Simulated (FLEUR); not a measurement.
# EuS: parallel and opposed starts, part 2 of 3

Does EuS prefer parallel or opposed moments?

FLEUR MaX-R8.1; PBE with U = 6 eV on Eu f; all-electron FLAPW, Dirac cores, scalar-relativistic bands.

So far, largest spin moment in the muffin-tin sphere (μB): step 2 (run 1 (ferro +)) 6.94.

The database entry behind the starting cell differs from later determinations by our own check (0.1 to 0.3 % short, probably kX units), so it need not match the best structure at ambient conditions.

## Step 3: Start 2: antiferro q=(0,1/2,1/2) +-

Another pattern of signs weighs the neighbour shells otherwise.

This order needs a doubled cell of 4 atoms. The mesh is halved along the doubled vector, so that both cells sample the same points. The k list default-1 (kpts.xml, not shown) is a Γ-centred 8×4×8 mesh.

File inp.xml:

```
<?xml version="1.0" encoding="UTF-8" standalone="no"?>
<fleurInput fleurInputVersion="0.39">
   <comment>
      EuS
   </comment>
   <calculationSetup>
      <cutoffs Kmax="3.6" Gmax="10.8" GmaxXC="10.8" numbands="0"/>
      <scfLoop itmax="120" minDistance="0.0001" maxIterBroyd="15" imix="Anderson" alpha="0.05" precondParam="0.0" spinf="2.0" sdNocoIR="T"/>
      <coreElectrons ctail="T" frcor="F" kcrel="0" coretail_lmax="0"/>
      <xcFunctional name="pbe" relativisticCorrections="F"/>
      <magnetism jspins="2"/>
      <soc l_soc="F" theta="0.0" phi="0.0" spav="F"/>
      <expertModes spex="0" secvar="F"/>
      <geometryOptimization l_f="F" forcealpha="1.0" forcemix="BFGS" epsdisp="0.00001" epsforce="0.00001"/>
      <ldaU l_linMix="F" mixParam="0.05" spinf="1.0"/>
   </calculationSetup>
   <cell>
      <bzIntegration valenceElectrons="46.0" mode="hist" fermiSmearingEnergy="0.00183747">
         <kPointListSelection listName="default-1"/>
         <xi:include xmlns:xi="http://www.w3.org/2001/XInclude" href="kpts.xml"> </xi:include>
      </bzIntegration>
      <xi:include xmlns:xi="http://www.w3.org/2001/XInclude" href="sym.xml"> </xi:include>
      <bulkLattice scale="1.0">
         <bravaisMatrix>
            <row-1>    0.0000000000000000     5.6285492621210995     5.6285492621210995</row-1>
            <row-2>   11.2570985242421990     0.0000000000000000    11.2570985242421990</row-2>
            <row-3>   11.2570985242421990     5.6285492621210995     5.6285492621210995</row-3>
         </bravaisMatrix>
      </bulkLattice>
   </cell>
   <atomSpecies>
      <species name="Europium (7.000" element="Eu" atomicNumber="63">
         <mtSphere radius="2.8" gridPoints="925" logIncrement="0.014"/>
         <atomicCutoffs lmax="10" lnonsphr="8"/>
         <electronConfig flipSpins="F">
            <coreConfig>(1s1/2) (2s1/2) (2p1/2) (2p3/2) (3s1/2) (3p1/2) (3p3/2) (4s1/2) (3d3/2) (3d5/2) (4p1/2) (4p3/2) (4d3/2) (4d5/2)</coreConfig>
            <valenceConfig>(5s1/2) (5p1/2) (5p3/2) (6s1/2) (4f5/2) (4f7/2)</valenceConfig>
            <stateOccupation state="(4f5/2)" spinUp="3.0" spinDown="0.0"/>
            <stateOccupation state="(4f7/2)" spinUp="4.0" spinDown="0.0"/>
         </electronConfig>
         <energyParameters s="6" p="6" d="5" f="4"/>
         <ldaU l="3" U="6.0" J="0.0" l_amf="F"/>
         <lo type="SCLO" l="0" n="5" eDeriv="0"/>
         <lo type="SCLO" l="1" n="5" eDeriv="0"/>
      </species>
      <species name="Europium (-7.000" element="Eu" atomicNumber="63">
         <mtSphere radius="2.8" gridPoints="925" logIncrement="0.014"/>
         <atomicCutoffs lmax="10" lnonsphr="8"/>
         <electronConfig flipSpins="F">
            <coreConfig>(1s1/2) (2s1/2) (2p1/2) (2p3/2) (3s1/2) (3p1/2) (3p3/2) (4s1/2) (3d3/2) (3d5/2) (4p1/2) (4p3/2) (4d3/2) (4d5/2)</coreConfig>
            <valenceConfig>(5s1/2) (5p1/2) (5p3/2) (6s1/2) (4f5/2) (4f7/2)</valenceConfig>
            <stateOccupation state="(4f5/2)" spinUp="0.0" spinDown="3.0"/>
            <stateOccupation state="(4f7/2)" spinUp="0.0" spinDown="4.0"/>
         </electronConfig>
         <energyParameters s="6" p="6" d="5" f="4"/>
         <ldaU l="3" U="6.0" J="0.0" l_amf="F"/>
         <lo type="SCLO" l="0" n="5" eDeriv="0"/>
         <lo type="SCLO" l="1" n="5" eDeriv="0"/>
      </species>
      <species name="Sulfur (S)" element="S" atomicNumber="16">
         <mtSphere radius="2.17" gridPoints="717" logIncrement="0.016"/>
         <atomicCutoffs lmax="8" lnonsphr="6"/>
         <electronConfig flipSpins="F">
            <coreConfig>(1s1/2) (2s1/2) (2p1/2) (2p3/2)</coreConfig>
            <valenceConfig>(3s1/2) (3p1/2) (3p3/2)</valenceConfig>
            <stateOccupation state="(3p1/2)" spinUp="0.666667" spinDown="0.666667"/>
            <stateOccupation state="(3p3/2)" spinUp="1.333333" spinDown="1.333333"/>
         </electronConfig>
         <energyParameters s="3" p="3" d="3" f="4"/>
      </species>
   </atomSpecies>
   <atomGroups>
      <atomGroup species="Europium (7.000">
         <relPos label="                   1">.0000000000 .0000000000 .0000000000</relPos>
         <force calculate="T" relaxXYZ="TTT"/>
      </atomGroup>
      <atomGroup species="Europium (-7.000">
         <relPos label="                   2">.0000000000 1.000/2.000 .0000000000</relPos>
         <force calculate="T" relaxXYZ="TTT"/>
      </atomGroup>
      <atomGroup species="Sulfur (S)">
         <relPos label="                   3">1.000/2.000 .0000000000 1.000/2.000</relPos>
         <force calculate="T" relaxXYZ="TTT"/>
      </atomGroup>
      <atomGroup species="Sulfur (S)">
         <relPos label="                   4">1.000/2.000 1.000/2.000 1.000/2.000</relPos>
         <force calculate="T" relaxXYZ="TTT"/>
      </atomGroup>
   </atomGroups>
   <output dos="F" band="F" slice="F">
      <bandDOS minEnergy="-.5*Htr" maxEnergy="0.5*Htr" sigma="0.015" storeEVData="T"/>
      <plotting iplot="0" polar="F">
         <plot TwoD="T" vec1="  1.0  0.0  0.0" vec2="  0.0  1.0  0.0" vec3="  0.0  0.0  1.0" zero="  0.0  0.0  0.0" file="plot"/>
      </plotting>
      <moessbauerParams electricFieldGradient="F" isomerShift="F" coreHyperfine="F" valenceHyperfine="F"/>
   </output>
</fleurInput>
```

File crystal.txt:

```
EuS
&input film=F cartesian=F /
0.00000000000  2.97850000000  2.97850000000
5.95700000000  0.00000000000  5.95700000000
5.95700000000  2.97850000000  2.97850000000
1.8897261246
1.0 1.0 1.0

4
63 0.00000000000  0.00000000000  0.00000000000 : 7.000
63 0.00000000000  0.50000000000  0.00000000000 : -7.000
16 0.50000000000  0.00000000000  0.50000000000
16 0.50000000000  0.50000000000  0.50000000000

&kpt div1=8 div2=4 div3=8 gamma=T /
```

Run with:

```
> OMP_NUM_THREADS=1 inpgen -f crystal.txt > inpgen.log  # inp.xml is then edited as shown
> OMP_NUM_THREADS=1 mpirun -n 4 fleur_MPI > fleur.log
```

Output:

```text
[banner, memory and clock lines left out]
Welcome to FLEUR        (www.flapw.de)
      MaX-Release 8.1          (www.max-centre.eu)

 ========== k-point set info ==========
 Selected k-point list: default-1
 k-point list type: mesh
 0 x 0 x 0
 Number of k points: 80

 ------------Calculation Setup---------------------------
 Number of PE/node        :            4
 Number of OMP-threads    :            1
 k-points in parallel     :            4
 pe's per k-point         :            1
 No of k-point loops      :           20
 Eigenvalue solver        :       lapack
 Number of basis functions:          605
 Approximate size of matrices (H+S) per k-point:         0.005 GB
 Iteration:     1   Distance:       6.66400043 me/bohr^3
 Iteration:     2   Distance:       5.91685837 me/bohr^3
 Iteration:     3   Distance:       2.78998420 me/bohr^3
 Iteration:     4   Distance:       2.04930200 me/bohr^3
 Iteration:     5   Distance:       1.43280089 me/bohr^3
 Iteration:     6   Distance:       0.32453883 me/bohr^3
 Iteration:     7   Distance:       0.28589708 me/bohr^3
 Iteration:     8   Distance:       0.04770633 me/bohr^3
 Iteration:     9   Distance:       0.03434629 me/bohr^3
 Iteration:    10   Distance:       0.00928172 me/bohr^3
 Iteration:    11   Distance:       0.00411448 me/bohr^3
 Iteration:    12   Distance:       0.00099297 me/bohr^3
 Iteration:    13   Distance:       0.00065485 me/bohr^3
 Iteration:    14   Distance:       0.00046351 me/bohr^3
 Iteration:    15   Distance:       0.00005341 me/bohr^3

 ********************************************************************
 Run finished successfully
 Stop message:
   all done
 ********************************************************************

--- out.xml (last complete iteration) ---
<iteration numberForCurrentRun="   15" overallNumber="   15">
         [... left out ...]
         <bandgap value="1.0893619198" units="eV"/>
         <sumValenceSingleParticleEnergies value="-5.7001993920" units="Htr"/>
         <FermiEnergy value="0.2232321536" units="Htr"/>
         <valenceDensity>
            <mtCharges spin="1">
               <mtCharge atomType="1" total="11.0482016" s="1.0411648" p="2.9366233" d="0.1771152" f="6.8901851"/>
               <mtCharge atomType="2" total="4.1102364" s="1.0333943" p="2.9084910" d="0.1459043" f="0.0193140"/>
               <mtCharge atomType="3" total="2.2520525" s="0.7500192" p="1.4957300" d="0.0054272" f="0.0006956"/>
               <mtCharge atomType="4" total="2.2306773" s="0.7480674" p="1.4744551" d="0.0070734" f="0.0008574"/>
            </mtCharges>
            <mtCharges spin="2">
               <mtCharge atomType="1" total="4.1102364" s="1.0333943" p="2.9084910" d="0.1459043" f="0.0193140"/>
               <mtCharge atomType="2" total="11.0482016" s="1.0411648" p="2.9366233" d="0.1771152" f="6.8901851"/>
               <mtCharge atomType="3" total="2.2306773" s="0.7480674" p="1.4744551" d="0.0070734" f="0.0008574"/>
               <mtCharge atomType="4" total="2.2520525" s="0.7500192" p="1.4957300" d="0.0054272" f="0.0006956"/>
            </mtCharges>
            <spinDependentCharge spin="1" total="23.0000000" interstitial="3.3588322" mtSpheres="19.6411678"/>
            <spinDependentCharge spin="2" total="23.0000000" interstitial="3.3588322" mtSpheres="19.6411678"/>
            <totalCharge value="46.0000000000"/>
         </valenceDensity>
         [... left out ...]
         <magneticMomentsInMTSpheres units="muBohr">
            <globalMagMoment atomType="1" vec="0.00000   0.00000   6.93797"/>
            <localMagMoment atomType="1" vec="0.00000   0.00000   6.93797"/>
            <globalMagMoment atomType="2" vec="0.00000   0.00000  -6.93797"/>
            <localMagMoment atomType="2" vec="0.00000   0.00000  -6.93797"/>
            <globalMagMoment atomType="3" vec="0.00000   0.00000   0.02138"/>
            <localMagMoment atomType="3" vec="0.00000   0.00000   0.02138"/>
            <globalMagMoment atomType="4" vec="0.00000   0.00000  -0.02138"/>
            <localMagMoment atomType="4" vec="0.00000   0.00000  -0.02138"/>
         </magneticMomentsInMTSpheres>
         [... left out ...]
         <totalEnergy value="   -22503.6547181897" units="Htr">
            <sumOfEigenvalues value="   -13793.5261270267">
               <coreElectrons value="-13787.8259276348"/>
               <valenceElectrons value="-5.7001993920"/>
            </sumOfEigenvalues>
            <densityCoulombPotentialIntegral value="-37493.1764052225"/>
            <densityEffectivePotentialIntegral value="-38196.8008855674"/>
            <chargeDenXCDenIntegral value="-538.9223280196"/>
            <FockExchangeEnergyValence value="0.0000000000"/>
            <FockExchangeEnergyCore value="0.0000000000"/>
         [... left out ...]
            <dftUCorrection value="-1.4954426050"/>
            <tkbTimesEntropy value="0.0000000000"/>
            <freeEnergy value="-22503.6547181897"/>
            <extrapolationTo0K value="-22503.6547181897"/>
         </totalEnergy>
         [... left out ...]
         <ldaUDensityMatrixConvergence>
            <distance spin="1" distance="0.000001"/>
            <distance spin="2" distance="0.000001"/>
         </ldaUDensityMatrixConvergence>
         <densityConvergence units="me/bohr^3">
            <chargeDensity spin="1" distance="0.0000282189"/>
            <chargeDensity spin="2" distance="0.0000282189"/>
            <overallChargeDensity distance="0.0000534053"/>
            <spinDensity distance="0.0000182513"/>
         </densityConvergence>
      </iteration>
```

Wall time 1.7 min (4 MPI ranks of Intel Xeon Platinum 8488C (Sapphire Rapids), shared host); peak memory 0.51 GiB; 6.8 min of CPU time.

Spin moment in the muffin-tin sphere by atom:

```tsv
atom	spin moment in the muffin-tin sphere (μB)
Eu1	6.94
Eu2	-6.94
S3	0.02
S4	-0.02
```

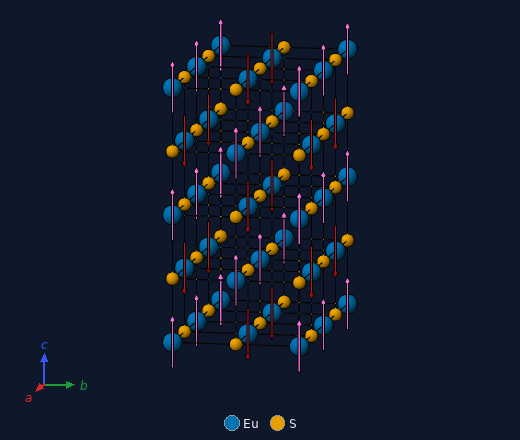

Spin moment in the muffin-tin sphere as arrows, the longest 6.94 μB. Up and down stand for the sign. Arrows give size and sign along the axis of quantisation, drawn up and down the page. The two directions have two colours. 2×1×2 conventional cells are drawn. Some periodic images of atoms are drawn too.

Read from the output:

```
free energy                                                       : -612355.6405 eV
program's band gap on this mesh (in a metal only a level spacing) : 1.089 eV
magnetization                                                     : 0 μB
final state                                                       : antiferromagnetic
```

It lies 5.60 meV a seeded atom over the first start, and its largest moment is 6.94 μB against 6.94 μB.

## Step 4: Order 3, typed as antiferro q=(0,0,1/2) +-

An opposed order shows whether neighbours prefer unlike signs.

This order needs a doubled cell of 4 atoms. The mesh is halved along the doubled vector, so that both cells sample the same points. The k list default-1 (kpts.xml, not shown) is a Γ-centred 8×8×4 mesh.

Edit inp.xml of step 3 so:

```diff
@@ -25,4 +25,4 @@
             <row-1>    0.0000000000000000     5.6285492621210995     5.6285492621210995</row-1>
-            <row-2>   11.2570985242421990     0.0000000000000000    11.2570985242421990</row-2>
-            <row-3>   11.2570985242421990     5.6285492621210995     5.6285492621210995</row-3>
+            <row-2>    5.6285492621210995     0.0000000000000000     5.6285492621210995</row-2>
+            <row-3>   11.2570985242421990    11.2570985242421990     0.0000000000000000</row-3>
          </bravaisMatrix>
@@ -77,3 +77,3 @@
       <atomGroup species="Europium (-7.000">
-         <relPos label="                   2">.0000000000 1.000/2.000 .0000000000</relPos>
+         <relPos label="                   2">.0000000000 .0000000000 1.000/2.000</relPos>
          <force calculate="T" relaxXYZ="TTT"/>
@@ -81,7 +81,4 @@
       <atomGroup species="Sulfur (S)">
-         <relPos label="                   3">1.000/2.000 .0000000000 1.000/2.000</relPos>
-         <force calculate="T" relaxXYZ="TTT"/>
-      </atomGroup>
-      <atomGroup species="Sulfur (S)">
-         <relPos label="                   4">1.000/2.000 1.000/2.000 1.000/2.000</relPos>
+         <relPos label="                   3">1.000/2.000 1.000/2.000 1.000/4.000</relPos>
+         <relPos label="                   4">1.000/2.000 1.000/2.000 -1.000/4.000</relPos>
          <force calculate="T" relaxXYZ="TTT"/>
```

File crystal.txt:

```
EuS
&input film=F cartesian=F /
0.00000000000  2.97850000000  2.97850000000
2.97850000000  0.00000000000  2.97850000000
5.95700000000  5.95700000000  0.00000000000
1.8897261246
1.0 1.0 1.0

4
63 0.00000000000  0.00000000000  0.00000000000 : 7.000
63 0.00000000000  0.00000000000  0.50000000000 : -7.000
16 0.50000000000  0.50000000000  0.25000000000
16 0.50000000000  0.50000000000  0.75000000000

&kpt div1=8 div2=8 div3=4 gamma=T /
```

Output:

```text
[banner, memory and clock lines left out]
Welcome to FLEUR        (www.flapw.de)
      MaX-Release 8.1          (www.max-centre.eu)

 ========== k-point set info ==========
 Selected k-point list: default-1
 k-point list type: mesh
 0 x 0 x 0
 Number of k points: 80

 [... set-up left out ...]
 Iteration:     1   Distance:       6.65848619 me/bohr^3
 Iteration:     2   Distance:       5.91280584 me/bohr^3
 Iteration:     3   Distance:       2.78729924 me/bohr^3
 Iteration:     4   Distance:       2.03835090 me/bohr^3
 Iteration:     5   Distance:       1.42833997 me/bohr^3
[...]
[... left out ...]
            <freeEnergy value="-22503.6549658388"/>
            <extrapolationTo0K value="-22503.6549658388"/>
         </totalEnergy>
         [... left out ...]
         <ldaUDensityMatrixConvergence>
            <distance spin="1" distance="0.000001"/>
            <distance spin="2" distance="0.000001"/>
         </ldaUDensityMatrixConvergence>
         <densityConvergence units="me/bohr^3">
            <chargeDensity spin="1" distance="0.0000245619"/>
            <chargeDensity spin="2" distance="0.0000245696"/>
            <overallChargeDensity distance="0.0000475197"/>
            <spinDensity distance="0.0000124817"/>
         </densityConvergence>
      </iteration>
```

It took 87 s on 4 MPI ranks; peak memory 0.49 GiB; 5.8 min of CPU time.

Spin moment in the muffin-tin sphere by atom:

```tsv
atom	spin moment in the muffin-tin sphere (μB)
Eu1	6.95
Eu2	-6.95
S3	0.00
S4	0.00
```

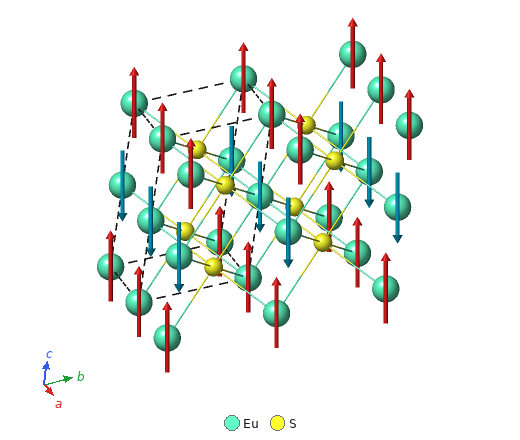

Spin moment in the muffin-tin sphere as arrows, the longest 6.95 μB. Up and down stand for the sign. Arrows give size and sign along the axis of quantisation, drawn up and down the page. The two directions have two colours. Bonds to atoms that aren't drawn are left out. 2×2×1 cells are drawn. Some periodic images of atoms are drawn too.

Numbers from this step:

| Property | Result |
| --- | --- |
| free energy | -612355.6472 eV |
| program's band gap on this mesh (in a metal only a level spacing) | 1.189 eV |
| magnetization | 0 μB |
| final state | antiferromagnetic |

It lies 2.23 meV a seeded atom over the first start, and its largest moment is 6.95 μB against 6.94 μB.

[end of part 2 of 3]

[Logs and program files are shortened in this print: banners, set-up blocks, solver, clock and traceback lines can be left out without a mark of their own.]

[Logs are printed without paths, hosts, clocks, repeated set-up lines and the standing remarks that a program may print on its own settings, such as how far it seeks lower states.]

[Hosts, paths, dates, database ids (printed as entryN), source tags and the programs' standing remarks are cut or masked in the printed files.]

[Where a cell is said to come from a database of computed structures, the database is the Materials Project.]
